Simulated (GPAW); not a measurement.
Consider Cu2O (Cuprite, Pn-3m).

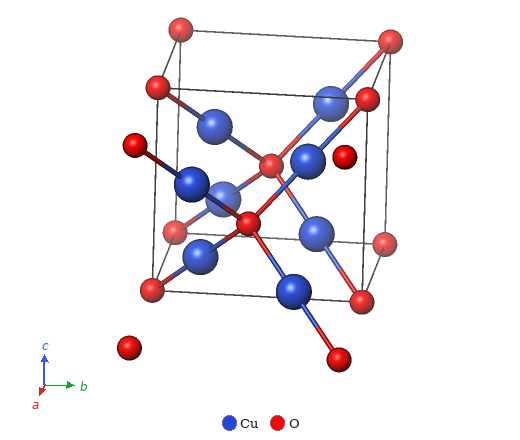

The structure (copper blue, oxygen red). Bonds to atoms that aren't drawn are left out. 2×1×1 cells are drawn. Some periodic images of atoms are drawn too.

```cif
data_structure
_symmetry_space_group_name_H-M 'P 1'
_symmetry_Int_Tables_number 1
_cell_length_a 4.2600
_cell_length_b 4.2600
_cell_length_c 4.2600
_cell_angle_alpha 90.000
_cell_angle_beta 90.000
_cell_angle_gamma 90.000
_cell_volume 77.31
loop_
_atom_site_label
_atom_site_type_symbol
_atom_site_fract_x
_atom_site_fract_y
_atom_site_fract_z
_atom_site_occupancy
Cu1 Cu 0.75000 0.25000 0.75000 1
Cu2 Cu 0.75000 0.75000 0.25000 1
Cu3 Cu 0.25000 0.75000 0.75000 1
Cu4 Cu 0.25000 0.25000 0.25000 1
O5 O 0.50000 0.50000 0.50000 1
O6 O 0.00000 0.00000 0.00000 1
```

Absorber: atom 5, with 4 Cu at 1.84 Å (tetrahedral, site symmetry -43m). Method: GPAW, PBE + U (Cu 5 eV), full core hole (charged cell), 12-atom cell with 6.0 Å between holes, 6×6×6 k points, dipole transitions, Gaussian full width 0.9 eV up to 4 eV, rising linearly to 3.5 eV at 25 eV.

The database entry behind the starting cell differs from later determinations by our own check (0.1 to 0.3 % short, probably kX units), so it need not match the best structure at ambient conditions.

**Question.** What does the O K edge look like?

Main maxima up to 24 eV above the zero (height): 2.5 eV (2.82), 8.0 eV (0.83), 12.5 eV (1.51) and 22.6 eV (0.86). A K edge sees empty p states on the absorber. The total-energy difference plus the lowest empty eigenvalue puts the zero at 529.87 eV. The functional and the charged cell's background leave an error of a few eV in such absolute values.

The O K spectrum (energy from the lowest empty level; intensity scaled to a mean of 1 over the first 20 eV):

```
E (eV)  intensity
  -2.0       0.00
  -0.5       0.00
   1.0       0.52
   2.5       2.82
   4.0       0.79
   5.5       0.60
   7.0       0.60
   8.5       0.79
  10.0       0.83
  11.5       1.30
  13.0       1.45
  14.5       1.17
  16.0       0.91
  17.5       0.66
  19.0       0.62
  20.5       0.71
  22.0       0.84
  23.5       0.81
  25.0       0.62
  26.5       0.54
  28.0       0.72
  29.5       1.01
  31.0       1.09
```

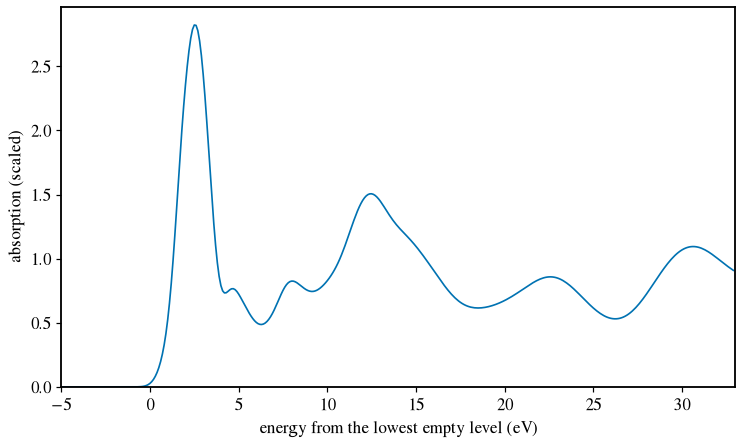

The O K edge.

The hole lies in one spin channel, while the script sums the empty states of both and takes the lower zero; where the two channels are split, this blurs and shifts the curve. The starting moments shrank to 0.00 μB or less, so this is hardly a magnetic state. The holes are only 6.0 Å apart, so the shape is probably not converged with cell size; no larger cell was run here. The mesh is coarse (0.25 Å⁻¹ between points), so small maxima may be mesh ripples. The structure is a published determination, not relaxed.

Measured cost of the runs behind these results (GPAW, PBE+U, spin-polarised, Cu2O, cutoff 500 eV), all on 4 MPI ranks of Arm Neoverse V1, shared host:

| run | atoms | k-mesh | spectrum's k-mesh | empty bands | core hole | wall time |
| --- | --- | --- | --- | --- | --- | --- |
| SCF | 6 | 6×6×6 | – | – | – | 42 s |
| core-level spectrum | 12 | 4×4×4 | 6×6×6 | 95 | FCH | 5.3 min |

[Banner, clock and machine lines of the logs are left out without a mark of their own.]

[Logs are printed without paths, hosts, clocks, repeated set-up lines and the standing remarks that a program may print on its own settings, such as how far it seeks lower states.]

[Hosts, paths, dates, database ids (printed as entryN), source tags and the programs' standing remarks are cut or masked in the printed files.]

[Lists of maxima count a maximum above −3 eV only where it reaches 4 % of the highest in the window and stands out from its surroundings by 2 % of it (1.5 % where it reaches 55 %); shoulders and weaker maxima are passed over, and of the rest the first, up to two pre-edge ones and the few strongest are named.]
